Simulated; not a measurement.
# SnS: stress in a strained cell

SnS is deformed so: equal xx and yy strain of -2 %. What stress and forces result, by LAPW, PAW and all-electron datasets made for the crystal?

Program: an electronic-structure code. Level of theory: DFT PBE, scalar-relativistic. These are calculated values, not measurements.

## Step 1: The system as given

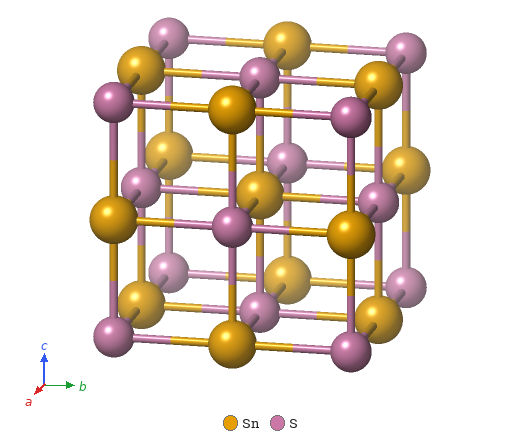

The starting structure, seen slightly off an axis (tin amber, sulfur pink). Atoms on the faces are drawn again on the opposite ones. The cell drawn here is the conventional one.

As a file:

```cif
data_structure
_symmetry_space_group_name_H-M 'P 1'
_symmetry_Int_Tables_number 1
_cell_length_a 4.1012
_cell_length_b 4.1012
_cell_length_c 4.1012
_cell_angle_alpha 60.000
_cell_angle_beta 60.000
_cell_angle_gamma 60.000
_cell_volume 48.78
loop_
_atom_site_label
_atom_site_type_symbol
_atom_site_fract_x
_atom_site_fract_y
_atom_site_fract_z
_atom_site_occupancy
Sn1 Sn 0.50000 0.50000 0.50000 1
S1 S 0.00000 0.00000 0.00000 1
```

Atoms are numbered in the order of the input: Sn1, S2.

## Step 2: After the deformation

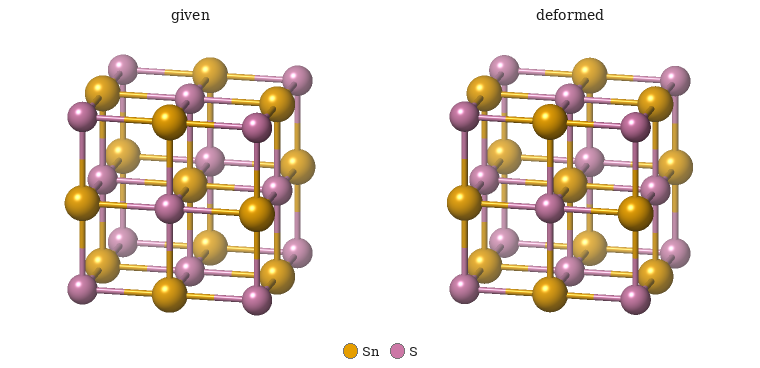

Given and deformed, at one scale.

Space group Fm-3m before, I4/mmm after.

## Step 3: Full-potential LAPW

The input, input.yaml:

```yaml
crystal:
  lattice:
    - [0.0, 2.842, 2.9]
    - [2.842, 0.0, 2.9]
    - [2.842, 2.842, 0.0]
  atoms:
    - { symbol: Sn, position: [0.5, 0.5, 0.5] }
    - { symbol: S, position: [0.0, 0.0, 0.0] }
kpoints:
  mp_grid: { grid: [9, 9, 9] }
  band_path:
    path:
      - [0.0, 0.0, 0.0]
      - [0.0, 0.5, 0.5]
      - [0.25, 0.75, 0.5]
      - [0.0, 0.5, 0.0]
      - [0.0, 0.0, 0.0]
      - [0.5, 0.5, 0.0]
      - [0.37005, 0.62995, 0.0]
      - [-0.37005, 0.37005, 0.0]
      - [0.0, 0.0, 0.0]
    npoints: 5
scf:
  occupations: { method: fermi_dirac, width: 0.03 }
hamiltonian:
  xc: pbe
  pseudopotentials: { kind: all_electron, lapw: { basis_error: 0.0005 } }
output:
  forces: true
  stress: true
  eigenvalues: true
```

Command:

```bash
$ dft run input.yaml --threads 1 --pin off --max-ram 3072MiB --backend cpu --events-out ev --progress --plain --runs-dir out
```

The log of the run (excerpt; [...] marks lines left out):

```text
LAPW: plane waves up to 7.329 Å⁻¹, error target 5.0e-4 eV per atom; small_component_spin mean_spin; S in spheres of 1.263 Å, 14 of its electrons in bands, Dirac shells []; Sn in spheres of 1.579 Å, 22 of its electrons in bands, Dirac shells []
[...]
Pseudopotentials: kind: all_electron
Pseudopotential: Sn, LAPW, valence charge 22, Koelling and Harmon's equation, gaussian nucleus
Pseudopotential: S, LAPW, valence charge 14, Koelling and Harmon's equation, gaussian nucleus
Functional definition: PBE
[...]
Crystal: 2 atoms, lattice volume = 46.846 Å³
Basis set: ecut = 204.6353124435439 eV, 331 PW (Γ), exchange–correlation at level 2
Bands: 22, of which v1, the nominal top of the filled ones, is band 18 counted from 1 (17 counted from 0)
Symmetry: 16 space group operations
Space group: I4/mmm (ITA 139), of the structure as read, at distance tolerance 3.6e-5 Å
k-points: 75 of 729
[...]
SCF iter   1: F=—  HF=-178953.196442 eV  |F-HF|=—  |Δ(HF+E_count)|=         —  Δρ=3.06e-2  dr2=9.20e-1  ethr=2.55e-3  ⟨swp⟩=2.0  Hψ=10842  notcnv=0
[...]
the basis was enlarged: its passes take 54.1 KiB over the memory plan, 1 of 1 planned eigensolver slots
[...]
SCF iter   7: F=-178952.891034 eV  HF=-178952.891034 eV  |F-HF|=1.80e-8  |Δ(HF+E_count)|=   2.64e-7  Δρ=4.72e-6  dr2=9.88e-9  ethr=1.37e-9  ⟨swp⟩=2.9  Hψ=5096  notcnv=0
[...]
NSCF: frozen V_eff on 41 k-points
SCF converged after 7 iterations
Free energy (F): -178952.891034 eV
[...]
E sigma→0 (E₀):  -178952.891033 eV
Entropy (-TS):   -0.000002 eV (-0.001 meV/atom)
Fermi energy:    11.619336 eV
[...]
--- Forces (eV/Å), atoms counted from 1 ---
  atom   1  Sn     0.00000000     0.00000000     0.00000000
  atom   2  S     -0.00000000     0.00000000    -0.00000000
[...]
--- Stress (GPa, compression-positive) ---
        5.088932       0.000000       0.000000
        0.000000       5.088932      -0.000000
        0.000000      -0.000000       2.131332
  P = ⅓ Tr σ = 4.1031 GPa (41.031 kbar)
--- Band table (eV; the first three rows and the last of 75) ---
  k-point 0: bands = ["-194.6013", "-139.3799", "-139.3798", "-139.3798", "-118.3026", "-74.0976", "-74.0888", "-74.0888", "-10.3357", "-10.3357", "-10.3326", "-10.3313", "-10.3235", "-3.0123", "6.6487", "8.5180", "8.5180", "8.6983", "16.0047", "16.4958", "16.4958", "17.0717"]
[...]
```

Wall time 12 s (1 thread of Intel Xeon Platinum 8488C (Sapphire Rapids), shared host); peak memory 0.4 GiB.

This run gives: pressure 4.10 GPa; gap 0.31 eV.

## Step 4: PAW on the default files

The input, input.yaml:

```yaml
crystal:
  lattice:
    - [0.0, 2.842, 2.9]
    - [2.842, 0.0, 2.9]
    - [2.842, 2.842, 0.0]
  atoms:
    - { symbol: Sn, position: [0.5, 0.5, 0.5] }
    - { symbol: S, position: [0.0, 0.0, 0.0] }
kpoints:
  mp_grid: { grid: [9, 9, 9] }
scf:
  occupations: { method: fermi_dirac, width: 0.03 }
hamiltonian:
  xc: pbe
  pseudopotentials: { kind: paw }
output:
  forces: true
  stress: true
  eigenvalues: true
  efg: { contact_densities: true }
```

Command:

```bash
$ dft run input.yaml --threads 1 --pin off --max-ram 3072MiB --backend cpu --events-out ev --progress --plain --runs-dir out
```

The log of the run (excerpt; [...] marks lines left out):

```text
Sn: output.efg is read without spin–orbit coupling, which moves field gradients at and beside such atoms by some per cent and up to a factor of two; PAW files take it under magnetization.noncollinear and magnetization.spin_orbit
[...]
Pseudopotentials: kind: paw
Pseudopotential: Sn, paw, valence charge 14, recommended cutoff 420 eV (normal)
Pseudopotential: S, paw, valence charge 6, recommended cutoff 420 eV (normal)
[... 1 set-up line as earlier in the session ...]
[...]
Crystal: 2 atoms, lattice volume = 46.846 Å³
Basis set: ecut = 420 eV, 909 PW (Γ), exchange–correlation on 60×60×54 points (8 copies of the dense FFT grid, shifted against one another)
Bands: 14, of which v1, the nominal top of the filled ones, is band 10 counted from 1 (9 counted from 0)
[... 2 set-up lines as earlier in the session ...]
k-points: 75 of 729
[...]
--- Forces (eV/Å), atoms counted from 1 ---
  atom   1  Sn     0.00000000     0.00000000    -0.00000000
  atom   2  S     -0.00000000     0.00000000     0.00000000
[...]
--- Stress (GPa, compression-positive) ---
        5.089595       0.000000       0.000000
        0.000000       5.089595       0.000000
        0.000000       0.000000       2.129340
  P = ⅓ Tr σ = 4.1028 GPa (41.028 kbar)
--- PAW observables at the nuclei: V_zz in 10²¹ V/m², potentials from the cell's mean, atoms counted from 1 ---
  atom   1  Sn V_zz =    +2.820265   η = 0.0000   by run symmetry: allowed
            electrostatic potential = -8172.008603 V   contact ρ = 1236492.065964 e/Å³
  atom   2  S  V_zz =    +0.163622   η = 0.0000   by run symmetry: allowed
            electrostatic potential = -1635.780751 V   contact ρ = 19771.928975 e/Å³
--- Band table (eV; the first three rows and the last of 75) ---
  k-point 0: bands = ["-12.3931", "-12.3931", "-12.3892", "-12.3890", "-12.3800", "-5.0748", "4.5862", "6.4563", "6.4563", "6.6363", "13.9421", "14.4336", "14.4336", "15.0098"]
[...]
```

Wall time 3.5 s (1 thread of Intel Xeon Platinum 8488C (Sapphire Rapids), shared host); peak memory 0.44 GiB.

Result: pressure 4.10 GPa; gap on the k mesh 0.56 eV (an odd mesh misses the zone boundary); Vzz Sn1 2.82 (η = 0.00), S2 0.16 (η = 0.00) (10²¹ V/m²).

## Step 5: All-electron PAW on datasets made for the crystal

input.yaml, as its differences from that of step 4:

```diff
@@ -14,3 +14,3 @@
   xc: pbe
-  pseudopotentials: { kind: paw }
+  pseudopotentials: { kind: all_electron, datasets: crystal }
 output:
```

Command:

```bash
$ dft run input.yaml --threads 1 --pin off --max-ram 3072MiB --backend cpu --events-out ev --progress --plain --runs-dir out
```

The log of the run (excerpt; [...] marks lines left out):

```text
[...]
Sn: output.efg is read without spin–orbit coupling, which moves field gradients at and beside such atoms by some per cent and up to a factor of two; PAW files take it under magnetization.noncollinear and magnetization.spin_orbit
[...]
[... 1 set-up line as earlier in the session ...]
Pseudopotential: Sn, paw, valence charge 14, recommended cutoff 260 eV (normal), Koelling and Harmon's equation, gaussian nucleus
Pseudopotential: S, paw, valence charge 6, recommended cutoff 260 eV (normal), Koelling and Harmon's equation, gaussian nucleus
[... 1 set-up line as earlier in the session ...]
[...]
Crystal: 2 atoms, lattice volume = 46.846 Å³
Basis set: ecut = 260 eV, 459 PW (Γ), exchange–correlation on 48×48×48 points (8 copies of the dense FFT grid, shifted against one another)
Bands: 14, of which v1, the nominal top of the filled ones, is band 10 counted from 1 (9 counted from 0)
[... 1 set-up line as earlier in the session ...]
[...]
--- Forces (eV/Å), atoms counted from 1 ---
  atom   1  Sn     0.00000000     0.00000000    -0.00000000
  atom   2  S     -0.00000000     0.00000000     0.00000000
[...]
--- Stress (GPa, compression-positive) ---
        5.089587       0.000000       0.000000
        0.000000       5.089587       0.000000
        0.000000      -0.000000       2.131787
  P = ⅓ Tr σ = 4.1037 GPa (41.037 kbar)
--- PAW observables at the nuclei: V_zz in 10²¹ V/m², potentials from the cell's mean, atoms counted from 1 ---
  atom   1  Sn V_zz =    +2.885681   η = 0.0000   by run symmetry: allowed
            electrostatic potential = -8171.941328 V   contact ρ = 1236404.118484 e/Å³
  atom   2  S  V_zz =    +0.160865   η = 0.0000   by run symmetry: allowed
            electrostatic potential = -1635.685707 V   contact ρ = 19790.031020 e/Å³
--- Band table (eV; the first three rows and the last of 75) ---
  k-point 0: bands = ["-10.3354", "-10.3354", "-10.3326", "-10.3310", "-10.3235", "-3.0123", "6.6488", "8.5180", "8.5180", "8.6983", "16.0048", "16.4958"]
[...]
```

It took 6.2 s on 1 thread of Intel Xeon Platinum 8488C (Sapphire Rapids), shared host; peak memory 0.48 GiB.

In short: pressure 4.10 GPa; gap on the k mesh 0.56 eV (an odd mesh misses the zone boundary); Vzz Sn1 2.89 (η = 0.00), S2 0.16 (η = 0.00) (10²¹ V/m²).

## Step 6: Side by side

Stress (GPa, compression positive):

```tsv
method	xx	yy	zz	yz	xz	xy
LAPW	5.09	5.09	2.13	0.00	0.00	0.00
PAW	5.09	5.09	2.13	0.00	0.00	0.00
crystal datasets	5.09	5.09	2.13	0.00	0.00	0.00
```

```
          method  pressure (GPa)  gap on the k mesh (eV)  Vzz Sn1 (10²¹ V/m²)  Vzz S2 (10²¹ V/m²)  SCF cycles, all passes
            LAPW            4.10                    0.56                    –                   –                       7
             PAW            4.10                    0.56                 2.82                0.16                       6
crystal datasets            4.10                    0.56                 2.89                0.16                       7
```

## Step 7: Results

| quantity | value |
| --- | --- |
| pressure | LAPW 4.10, PAW 4.10, crystal datasets 4.10 GPa |
| largest shear or deviatoric stress (LAPW) | 1.97 GPa |

The largest part of the stress beyond the pressure is 1.97 GPa in size, in the zz component; the atoms are carried along and not relaxed. No run of the undeformed cell stands beside it, so the pressure holds what the given cell had before the change. PAW: stress within 0.01 GPa of LAPW. Crystal datasets: stress within 0.01 GPa of LAPW.
